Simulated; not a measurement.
Ta₄C₃: single-point calculation

Ta₄C₃ (R3m, 7 atoms in the cell), computed with DFT r2SCAN, scalar-relativistic, plane waves, PAW, no spin polarisation.

The structure derives from a Materials Project entry. It belongs to a series of runs on one base structure; here: the database's cell and atoms.

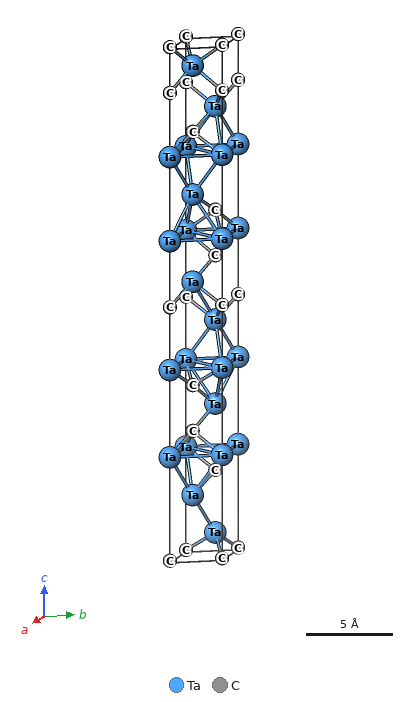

Figure 1. The structure as given in the input (ball-and-stick view of the cell 3 times as large as that of the calculation, set on its symmetry axes, seen slightly off an axis). An atom can appear more than once, as a periodic image.

The input:
```yaml
crystal:
  lattice:
    - [1.5605887272, 0.9010063218, 10.227451145]
    - [-1.5605887272, 0.9010063218, 10.227451145]
    - [0.0, -1.8020126435, 10.227451145]
  atoms:
    - { symbol: Ta, position: [0.37344089, 0.37344089, 0.37344089] }
    - { symbol: Ta, position: [0.62447155, 0.62447155, 0.62447155] }
    - { symbol: Ta, position: [0.20982501, 0.20982501, 0.20982501] }
    - { symbol: Ta, position: [0.79443248, 0.79443248, 0.79443248] }
    - { symbol: C, position: [0.50236596, 0.50236596, 0.50236596] }
    - { symbol: C, position: [0.99570497, 0.99570497, 0.99570497] }
    - { symbol: C, position: [0.08475915, 0.08475915, 0.08475915] }
basis:
  ecutwfc: 500
kpoints:
  mp_grid: { grid: [12, 12, 12] }
hamiltonian:
  xc: r2scan
scf:
  occupations: { method: gaussian, width: 0.1 }
output:
  forces: true
  stress: true
  eigenvalues: true
  populations: true
```

Machine: 2 threads of Intel Xeon @ 2.50GHz (Skylake/Cascade Lake), 192 GiB of memory available, shared host.

Command:
```bash
dft run input.yaml --threads 2 --pin off --max-ram 5120MiB --backend cpu --events-out ev --progress --plain --runs-dir out
```

The program's output:
```
basis.fft_grid_basis auto: the FFT boxes are laid along the combinations [[1, 0, -1], [0, 1, -1], [0, 0, 1]] of the cell's own vectors, 3.121, 3.121 and 10.385 Å long. The dense box has 24×24×80 points. Along the cell's own vectors, as sized, it would have 80×80×80, 11.11 times as many. Of the 6 symmetry operations that the crystal satisfies within crystal.symmetry.tolerance (time reversal apart; of a slab, those that keep its plane) the dense box along the cell's own vectors carries 6, and the one as laid loses 4 of those. basis.fft_grid_basis: typed keeps the cell's own vectors: state it where this run's energies or levels are differenced outside the engine with another run's, or held beside a run that keeps those vectors.
Engine: dft, x86_64-unknown-linux-gnu
Pseudopotentials: kind: paw
Pseudopotential: Ta, paw, valence charge 13, recommended cutoff 500 eV (meta_gga), Ta.paw
Pseudopotential: C, paw, valence charge 4, recommended cutoff 500 eV (meta_gga), C.paw
Functional definition: r2SCAN
  parameter k0 = 0.174
  parameter k1 = 0.065
  parameter a1 = 4.9479
  exchange = r2scan_x(k0 = k0, k1 = k1, a1 = a1)
  correlation = r2scan_c
Crystal: 7 atoms, lattice volume = 86.285 Å³
Basis set: ecut = 500 eV, 2203 PW (Γ), FFT grids on a1−a3, a2−a3, a3, exchange–correlation on 96×96×320 points (64 copies of the dense FFT grid, shifted against one another)
Bands: 39, of which v1, the nominal top of the filled ones, is band 32 counted from 1 (31 counted from 0)
Symmetry: 6 space group operations
Space group: R3m (ITA 160), of the structure as read, at distance tolerance 4.4e-5 Å
k-points: 189 of 1728 (time reversal used)
Non-local potential: Ta, projectors of the file, l = 0: 3, l = 1: 2, l = 2: 2, l = 3: 1
Non-local potential: C, projectors of the file, l = 0: 2, l = 1: 2, l = 2: 1
PAW form: soft (Blöchl's): semilocal exchange-correlation on the pseudo side does not see the compensation charge
PAW frozen core: Ta, regenerated for the run's functional (the file was generated under x = pbe(κ = 0.804, μ = 0.2195149727645171), c = pbe(β = 0.06672455060314922))
PAW frozen core: C, regenerated for the run's functional (the file was generated under x = pbe(κ = 0.804, μ = 0.2195149727645171), c = pbe(β = 0.06672455060314922))
PAW one-centre angular grid: Ta, 590 points (default); XC on 160 Gauss nodes
PAW one-centre angular grid: C, 302 points (default); XC on 239 of its mesh's 2573 points in the sphere
Initial density: superposition of atomic densities (neutral atoms: chi_scale 0, normalization atom), corrected by the library's trained network
Initial wavefunctions: pseudopotential atomic-orbital guess
Functional: x = r2scan, c = r2scan; τ floored in thin density (d = 2e-4 eV/Å³)
SCF iter   1: F=—  HF=-40536.779826 eV  |F-HF|=—  |Δ(HF+E_count)|=         —  Δρ=1.28e-2  dr2=9.07e-1  dr2_τ=4.92e-1  ethr=1.77e-3  ⟨swp⟩=6.0  Hψ=29864  notcnv=0
preconditioner: auto → Kerker (q_TF=auto, 2.596 Å⁻¹)  [metal: Δε(μ)=0.018 eV  Ē_g=8.030 eV  σ=0.100 eV  W_gap=0.10  n_scr=32 (ndim 8)  ℏωp=22.6 eV  f_vac=0.000  D(μ)=1.44/eV (n_scr^D=4)]
SCF iter   2: F=—  HF=-40536.883700 eV  |F-HF|=—  |Δ(HF+E_count)|=   1.04e-1  Δρ=7.34e-3  dr2=1.94e-1  dr2_τ=5.99e-3  ethr=1.42e-3  ⟨swp⟩=1.9  Hψ=9425  notcnv=0  defer=216
SCF iter   3: F=—  HF=-40536.882809 eV  |F-HF|=—  |Δ(HF+E_count)|=   8.91e-4  Δρ=2.65e-3  dr2=3.27e-2  dr2_τ=1.78e-3  ethr=3.03e-4  ⟨swp⟩=1.4  Hψ=7164  notcnv=0  defer=347
SCF iter   4: F=—  HF=-40536.881243 eV  |F-HF|=—  |Δ(HF+E_count)|=   1.57e-3  Δρ=8.79e-4  dr2=2.44e-3  dr2_τ=2.56e-4  ethr=5.10e-5  ⟨swp⟩=2.0  Hψ=8982  notcnv=0  defer=347
SCF iter   5: F=—  HF=-40536.881084 eV  |F-HF|=—  |Δ(HF+E_count)|=   1.59e-4  Δρ=3.85e-4  dr2=1.70e-4  dr2_τ=6.96e-6  ethr=3.81e-6  ⟨swp⟩=2.0  Hψ=9985  notcnv=0  defer=347
SCF iter   6: F=—  HF=-40536.881116 eV  |F-HF|=—  |Δ(HF+E_count)|=   3.28e-5  Δρ=8.39e-5  dr2=1.59e-5  dr2_τ=1.29e-6  ethr=2.65e-7  ⟨swp⟩=2.0  Hψ=10836  notcnv=0  defer=347
SCF iter   7: F=—  HF=-40536.881119 eV  |F-HF|=—  |Δ(HF+E_count)|=   2.77e-6  Δρ=3.02e-5  dr2=1.19e-6  dr2_τ=1.57e-7  ethr=2.48e-8  ⟨swp⟩=2.0  Hψ=10201  notcnv=0  defer=361
SCF iter   8: F=—  HF=-40536.881119 eV  |F-HF|=—  |Δ(HF+E_count)|=   2.38e-7  Δρ=7.41e-6  dr2=1.33e-7  dr2_τ=1.07e-8  ethr=1.86e-9  ⟨swp⟩=2.0  Hψ=10449  notcnv=0  defer=361
SCF iter   9: F=-40536.881119 eV  HF=-40536.881119 eV  |F-HF|=1.36e-8  |Δ(HF+E_count)|=   1.41e-8  Δρ=3.25e-6  dr2=2.12e-8  dr2_τ=1.89e-9  ethr=1.56e-10  ⟨swp⟩=11.3  Hψ=30529  notcnv=0
SCF 1 converged in 9 iterations: F = -40536.881119 eV  dr2 = 2.12e-8
  greatest PAW one-centre occupation: 0.998 electrons in one spin orbital (limit 2), on the Ta atom at site 0 (counted from 0), in its partial waves of l = 0
SCF converged after 9 iterations
Free energy (F): -40536.881119 eV
Harris-Foulkes:  -40536.881119 eV  (|F-HF|=1.36e-8)
Internal energy: -40536.875190 eV  (E = F + TS)
E sigma→0 (E₀):  -40536.878155 eV
Entropy (-TS):   -0.005929 eV (-0.847 meV/atom)
Fermi energy:    19.009928 eV
--- Per-component energies (eV) ---
  E_band       = -390.351821
  E_kinetic    = 1739.113532
  E_local      = -2381.542690  (includes V_loc(G=0)·N_el)
  E_nonlocal   = 136.411939
  E_hartree    = 826.216041
  E_xc         = -964.174579
  E_vxc        = -1088.923055  (∫ρ·V_xc dr)
  E_paw        = -33994.285916  (= ΣΔE_a)
  E_vpaw       = -502.229895  (= ΣTr[D̂ρ^β])
  E_aug_tail   = 0.000330  (compensation charges beyond the density's cutoff)
  E_vtau       = 54.385790  (kinetic-family band-sum trace: ∫τ·v_τ [+ j·A + Jᵃ·Aᵃ] dr)
  E_ewald      = -5895.514405
  E_core_change = -3.099442  (= ΣΔE_core)
  E_smearing   = -0.005929  (= −TS)
  E_closure    = -0.000000  (closes the sum)
  Σ components = -40536.881119   (vs F -40536.881119, Δ=0.00e0)
--- Forces (eV/Å), atoms counted from 1 ---
  atom   1  Ta     0.00000000    -0.00000000    -0.00602518
  atom   2  Ta     0.00000000     0.00000000     0.03306555
  atom   3  Ta     0.00000000    -0.00000000    -0.05952002
  atom   4  Ta     0.00000000     0.00000000     0.01290088
  atom   5  C      0.00000000     0.00000000     0.00913090
  atom   6  C      0.00000000     0.00000000     0.01398218
  atom   7  C      0.00000000    -0.00000000    -0.00352403
  max |Σ_I F_I| component: 1.03e-5 eV/Å
--- Stress (GPa, compression-positive) ---
       -0.979946       0.000000       0.000000
        0.000000      -0.979946       0.000000
        0.000000       0.000000      -0.925799
  P = ⅓ Tr σ = -0.9619 GPa (-9.619 kbar)
--- Band table (eV; the first three rows and the last of 189) ---
  k-point 0: bands = ["-51.5824", "-51.2624", "-51.0473", "-50.6616", "-17.6922", "-17.3223", "-17.2161", "-17.2161", "-16.9254", "-16.8889", "-16.8889", "-16.6756", "-16.6756", "-16.4438", "-16.3022", "-16.3022", "4.0403", "5.2877", "6.7996", "10.7422", "12.2005", "14.1847", "14.1847", "14.8381", "14.8381", "15.3653", "16.3023", "16.4132", "16.4132", "18.3021", "18.6014", "18.6014", "19.8256", "19.8256", "20.2558", "20.3541", "20.3541", "20.9025", "20.9025"]
  k-point 1: bands = ["-51.5798", "-51.2598", "-51.0448", "-50.6592", "-17.6790", "-17.3224", "-17.2561", "-17.2259", "-16.9534", "-16.8988", "-16.8955", "-16.7162", "-16.6843", "-16.4423", "-16.3392", "-16.3110", "4.2025", "5.3870", "6.8292", "10.9323", "12.2209", "14.0122", "14.2665", "14.5593", "14.8750", "15.4010", "15.9661", "16.3083", "16.3549", "18.1713", "18.4977", "18.7685", "19.0832", "19.7051", "19.8883", "20.5074", "20.7885", "20.9417", "21.1338"]
  k-point 2: bands = ["-51.5728", "-51.2528", "-51.0381", "-50.6525", "-17.6430", "-17.3941", "-17.2928", "-17.2528", "-17.0570", "-16.9259", "-16.8916", "-16.8169", "-16.7081", "-16.4634", "-16.4161", "-16.3348", "4.6573", "5.6503", "6.8747", "11.4426", "12.3272", "13.5527", "14.0565", "14.4467", "14.9300", "15.0122", "15.5260", "16.0857", "16.2549", "17.4059", "18.2121", "18.7611", "19.2487", "19.5735", "19.8988", "20.3906", "20.8160", "21.6008", "21.9501"]
  k-point 188: bands = ["-51.5824", "-51.2624", "-51.0473", "-50.6616", "-17.6784", "-17.3606", "-17.2160", "-17.2160", "-16.8889", "-16.8889", "-16.8874", "-16.6756", "-16.6756", "-16.4573", "-16.3022", "-16.3022", "4.1263", "5.0673", "7.0193", "10.4388", "12.5907", "14.1982", "14.1982", "14.7952", "14.7952", "14.8064", "16.5017", "16.5017", "17.3097", "17.5508", "18.5899", "18.5899", "19.6703", "19.6703", "19.9920", "19.9920", "20.4098", "21.3396", "21.3396"]
--- Löwdin populations: 7 sites ---
  site symbol       q [e]
     0     Ta     12.2049
     1     Ta     12.4186
     2     Ta     12.5346
     3     Ta     12.0905
     4      C      4.7926
     5      C      4.7918
     6      C      4.8377
  spilling = 0.005147 (of n_electrons = 64.000000)
```

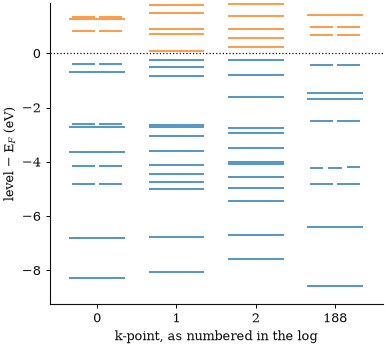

Figure 2. Kohn–Sham levels near the Fermi level (dotted) at the few k-points that the log prints; levels within 0.02 eV of each other stand side by side. The system is metallic on the full mesh.

Summary:

- outcome: converged
- space group (tolerance 0.01 Å): R3m (160)
- electrons treated: 64
- free energy: −40536.8811 eV
- Fermi energy: 19.010 eV
- gap on the k-point mesh: none (metallic)
- pressure: −0.96 GPa
- largest force (length of the vector): 0.060 eV/Å
- wall time: 85 s (CPU time 2.8 min)
- peak memory: 0.96 GiB

Spin–orbit coupling is left out, which matters for Ta.
